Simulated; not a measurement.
**Run report: CH3BeI, single-point calculation**

CH3BeI, computed with RKS B2PLYP (frozen core)/def2-TZVP.

The geometry comes from this level: r2SCAN-D4/def2-TZVP.

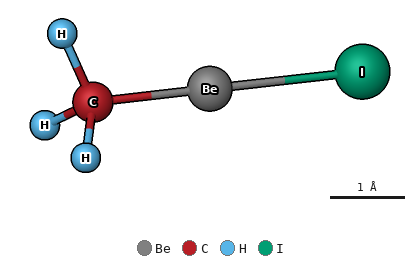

Figure 1. The structure (ball-and-stick view, seen at a tilt). Sticks mark near contacts.

Input
```yaml
crystal:
  periodic: [false, false, false]
  atoms:
    - {symbol: Be, position_ang: [-0.006408, 0.003844, -0.955343]}
    - {symbol: C, position_ang: [0.003131, -0.000846, 0.716076]}
    - {symbol: H, position_ang: [-0.438593, 0.910354, 1.132869]}
    - {symbol: H, position_ang: [1.019133, -0.074207, 1.118383]}
    - {symbol: H, position_ang: [-0.562266, -0.844439, 1.126067]}
    - {symbol: I, position_ang: [-0.014996, 0.005303, -3.138042]}
basis:
  gaussian: {orbitals: def2-TZVP, initial_orbitals: start.molden}
hamiltonian: {xc: {name: B2PLYP}}
scf: {omitted_lower_state_checks: [starts]}
```

Machine: 4 threads of Arm Neoverse V1, 95 GiB of memory available, shared host.

Run as:
```bash
dft run in.yaml --threads 4 --pin off --events-out ev --progress --plain --max-ram 3916MiB
```

Log
```
Functional definition: B2PLYP
  name "B2PLYP"
  cite "Grimme, J. Chem. Phys. 124, 034108 (2006) doi:10.1063/1.2148954"
  cite "Becke, Phys. Rev. A 38, 3098 (1988) doi:10.1103/PhysRevA.38.3098"
  cite "Lee, Yang & Parr, Phys. Rev. B 37, 785 (1988) doi:10.1103/PhysRevB.37.785"
  parameter a = 0.53
  parameter c = 0.27
  exchange = (1 - a)*b88_x + a*exact_x
  correlation = (1 - c)*lyp_c + c*(mp2_os + mp2_ss)
these checks for a lower state are left out or cut short: starts
981 factors; integrals over basis functions are off by at most 1.2e-3 eV
mean field evaluation 1: about -9578.1516 eV, gradient 5.1e0 eV
mean field evaluation 2: about -9578.1959 eV, gradient 5.9e-2 eV
mean field evaluation 4: about -9578.2152 eV, gradient 1.1e-4 eV
mean field -9578.21515503 eV, -351.9929145999 hartree, gradient 8.0e-6 eV, S^2 0.000000; 0 other end points of the search recorded, 0 dependent functions left out
5 core orbitals not correlated: weight in the atoms' cores, before any rotation towards them, 1.000 or more for the frozen orbitals, at most 0.000 for the correlated occupied ones
reference -9578.21530199 eV, -351.9929200007 hartree; 14, 14 occupied and 99, 99 virtual orbitals, 981 factors
second order -23.27115304 eV of doubles, -0.00000000 eV of singles
Total energy: -9584.49851331 eV, -352.2238237579 hartree
Checks for a lower state left out: starts
```

Results in brief

- outcome: converged
- total energy: −9584.4985 eV
- mean-field energy: −9578.2153 eV
- SCF solution under orbital rotations: stable
- wall time: 1.7 s (CPU time 5.4 s)
- peak memory: 0.28 GiB
